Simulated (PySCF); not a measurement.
CHClFGeN: single-point calculation

- system: CHClFGeN
- method: RPA (B3LYP)/3-21G, RKS (PySCF 2.14.0)

The geometry comes from this level: PBE0-D4/def2-TZVP.

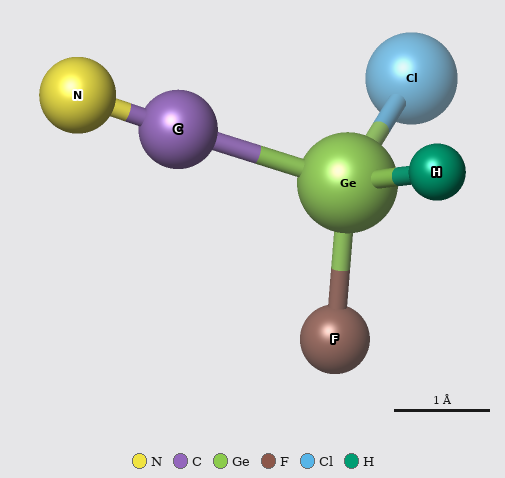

The structure (ball-and-stick view, seen at a tilt). Sticks mark near contacts.

### Input (calc.py)
```python
from pyscf import gto, dft
from pyscf.gw.rpa import RPA

molecule = gto.Mole()
molecule.atom = '''
N     -1.036900    -2.307000     0.030700
C     -0.544000    -1.267300     0.040100
Ge     0.237100     0.477900     0.107700
F      1.896000     0.253800    -0.276600
Cl    -0.627600     1.648100    -1.423900
H      0.117300     1.130400     1.475800
'''
molecule.max_memory = 1860
molecule.verbose = 4
molecule.basis = '3-21g'
molecule.build()

mf = dft.RKS(molecule, xc='b3lyp')
mf.grids.level = 4
mf.conv_tol = 1e-10
mf.kernel()
if not mf.converged:
    mf = mf.newton().run(mf.mo_coeff, mf.mo_occ)

rpa = RPA(mf, frozen=17)
rpa.kernel()
e_exx = mf.to_hf().energy_tot(mf.make_rdm1())
energy = e_exx + rpa.e_corr
print('E = %.10f Eh' % energy)
```

Run as:
```bash
OMP_NUM_THREADS=1 python calc.py
```

### Log
```
PySCF version 2.14.0

[INPUT] num. atoms = 6
[INPUT] num. electrons = 72
[INPUT] charge = 0
[INPUT] spin (= nelec alpha-beta = 2S) = 0
[INPUT] symmetry False subgroup None
[INPUT] Mole.unit = angstrom
[INPUT] Symbol           X                Y                Z      unit          X                Y                Z       unit  Magmom
[INPUT]  1 N     -1.036900000000  -2.307000000000   0.030700000000 AA   -1.959457018562  -4.359598169372   0.058014592024 Bohr   0.0
[INPUT]  2 C     -0.544000000000  -1.267300000000   0.040100000000 AA   -1.028011011763  -2.394849917661   0.075778017595 Bohr   0.0
[INPUT]  3 Ge     0.237100000000   0.477900000000   0.107700000000 AA    0.448054064134   0.903100114930   0.203523503616 Bohr   0.0
[INPUT]  4 F      1.896000000000   0.253800000000  -0.276600000000 AA    3.582920732175   0.479612490415  -0.522698246055 Bohr   0.0
[INPUT]  5 Cl    -0.627600000000   1.648100000000  -1.423900000000 AA   -1.185992115777   3.114457625896  -2.690781028768 Bohr   0.0
[INPUT]  6 H      0.117300000000   1.130400000000   1.475800000000 AA    0.221664874411   2.136146411208   2.788857814633 Bohr   0.0

nuclear repulsion = 429.988125016843
number of shells = 34
number of NR pGTOs = 129
number of NR cGTOs = 64
basis = 3-21g
ecp = {}

******** <class 'pyscf.dft.rks.RKS'> ********
method = RKS
initial guess = minao
damping factor = 0
level_shift factor = 0
DIIS = <class 'pyscf.scf.diis.CDIIS'>
diis_start_cycle = 1
diis_space = 8
diis_damp = 0
SCF conv_tol = 1e-10
SCF conv_tol_grad = None
SCF max_cycles = 50
direct_scf = True
direct_scf_tol = 1e-13
XC library pyscf.dft.libxc version 7.0.0
    S. Lehtola, C. Steigemann, M. J.T. Oliveira, and M. A.L. Marques.,  SoftwareX 7, 1–5 (2018)
XC functionals = b3lyp
    P. J. Stephens, F. J. Devlin, C. F. Chabalowski, and M. J. Frisch.,  J. Phys. Chem. 98, 11623 (1994)
radial grids:
    Treutler-Ahlrichs [JCP 102, 346 (1995); DOI:10.1063/1.469408] (M4) radial grids

becke partition: Becke, JCP 88, 2547 (1988); DOI:10.1063/1.454033
pruning grids: <function nwchem_prune>
grids dens level: 4
symmetrized grids: False
atomic radii adjust function: <function treutler_atomic_radii_adjust>
small_rho_cutoff = 0
Set gradient conv threshold to 1e-05
Initial guess from minao.
tot grids = 159904
init E= -2715.60481205505
  HOMO = -0.386293697301939  LUMO = -0.0995775489035657  gap/eV = 7.80194
cycle= 1 E= -2717.20643121366  delta_E= -1.6  |g|= 0.663  |ddm|= 2.62
  HOMO = -0.280879851688291  LUMO = -0.0695564168439065  gap/eV = 5.75040
cycle= 2 E= -2716.92607692964  delta_E= 0.28  |g|= 1.41  |ddm|=    2
  HOMO = -0.339291973880995  LUMO = -0.0539173329630613  gap/eV = 7.76544
cycle= 3 E= -2717.29794691951  delta_E= -0.372  |g|= 0.17  |ddm|= 1.33
  HOMO = -0.352999402187546  LUMO = -0.0542635764751425  gap/eV = 8.12902
cycle= 4 E= -2717.30362463055  delta_E= -0.00568  |g|= 0.0805  |ddm|= 0.187
  HOMO = -0.35443131174656  LUMO = -0.053728934423376  gap/eV = 8.18253
cycle= 5 E= -2717.30481855337  delta_E= -0.00119  |g|= 0.032  |ddm|= 0.0776
  HOMO = -0.351599193498374  LUMO = -0.0531878898363609  gap/eV = 8.12019
cycle= 6 E= -2717.30504622644  delta_E= -0.000228  |g|= 0.00385  |ddm|= 0.032
  HOMO = -0.351978896575103  LUMO = -0.0531527774741369  gap/eV = 8.13147
cycle= 7 E= -2717.3050497536  delta_E= -3.53e-06  |g|= 0.00117  |ddm|= 0.00525
  HOMO = -0.351899130241206  LUMO = -0.0531661960226839  gap/eV = 8.12894
cycle= 8 E= -2717.30505005991  delta_E= -3.06e-07  |g|= 0.000172  |ddm|= 0.00156
  HOMO = -0.351890155678287  LUMO = -0.0531469059173433  gap/eV = 8.12922
cycle= 9 E= -2717.30505006747  delta_E= -7.56e-09  |g|= 4.06e-05  |ddm|= 0.00021
  HOMO = -0.351893335545705  LUMO = -0.0531505974616353  gap/eV = 8.12920
cycle= 10 E= -2717.30505006781  delta_E= -3.41e-10  |g|= 1.63e-06  |ddm|= 4.21e-05
  HOMO = -0.351893226120024  LUMO = -0.0531505069406095  gap/eV = 8.12920
cycle= 11 E= -2717.30505006782  delta_E= -8.19e-12  |g|= 6.73e-07  |ddm|= 3.86e-06
  HOMO = -0.351893254461903  LUMO = -0.0531504645501846  gap/eV = 8.12921
```

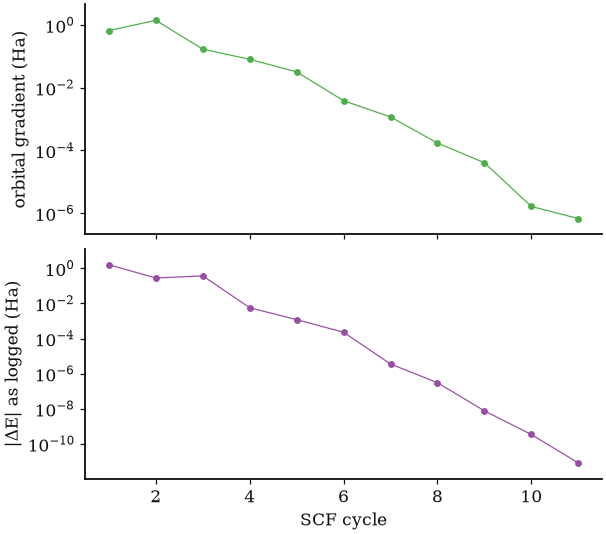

Convergence of the self-consistent field: orbital gradient and size of the energy change against the SCF cycle. The residual comes down, with one marked jump up, by a factor of about 2, at step 2.

```
Extra cycle  E= -2717.30505006783  delta_E= -1.18e-11  |g|= 1.55e-06  |ddm|= 1.93e-06
converged SCF energy = -2717.30505006783

******** <class 'pyscf.gw.rpa.RPA'> ********
method = RPA
nocc = 19  nmo = 47
frozen orbitals = 17
mem_avail = 1675.31  mem_blk = 0.03  auxlen = 347

******** <class 'pyscf.df.df.DF'> ********
auxbasis = auxmol.basis = {'C': 'def2-svp-ri', 'F': 'def2-svp-ri', 'N': 'def2-svp-ri', 'Ge': 'def2-svp-ri', 'Cl': 'def2-svp-ri', 'H': 'def2-svp-ri'}
Lowest orbital energy difference:  2.9874e-01
E(RPA) = -2715.74067324401  E_corr = -0.582085623478291  E_hf = -2715.15858762054
E = -2714.5658794676 Eh
```

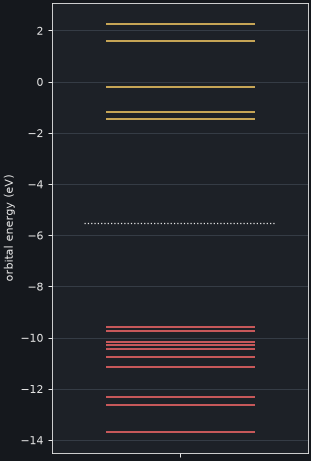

Orbital energies near the frontier (SCF reference); the dotted line parts filled from empty levels, and levels within 0.02 eV of each other stand side by side. Highest filled −9.58 eV, lowest empty −1.45 eV, 8.13 eV apart.

### Key numbers

- outcome: converged
- total energy: −2714.565879 hartree
- SCF energy: −2717.305050 hartree
- correlation energy: −0.582086 hartree
- basis functions: 64
- HOMO of the SCF reference: −9.58 eV
- LUMO of the SCF reference: −1.45 eV
- hardware: 1 thread of Arm Neoverse V2, 24 GiB of memory available, shared host
- wall time: 9.9 s
- peak memory: 0.35 GiB
